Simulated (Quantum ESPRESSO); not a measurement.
# Migration path: V_O in Al₂O₃

An O vacancy in Al₂O₃ (R3̄c), in a supercell of 80 atoms with charge +2. A path for an O atom between two relaxed sites was found by the nudged elastic band method with three images, the highest of which climbs to the saddle (PBEsol, Quantum ESPRESSO). Points are images; the line only guides the eye.

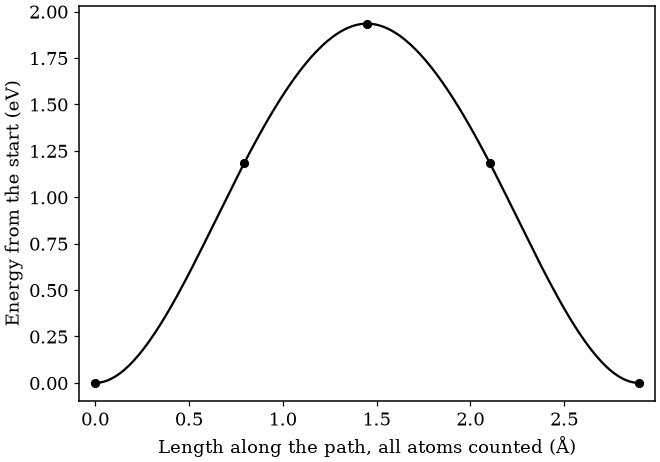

The barrier is 1.93 eV, the same both ways to within 0.01 eV. With an assumed attempt frequency of 10¹³ per second, that means about 6.5 hops per second at 800 K. No image-charge correction is applied; it largely cancels along a path at fixed charge.

Unless a measurement is named, the values are calculated.

Run time: 19 min on 4 MPI ranks of Arm Neoverse V1, shared host (Quantum ESPRESSO's neb.x, nudged elastic band, PBEsol, Al32O47, 79 atoms, charge +2, cutoff 489.8 eV).

[This study's Quantum ESPRESSO runs used version 7.5.]
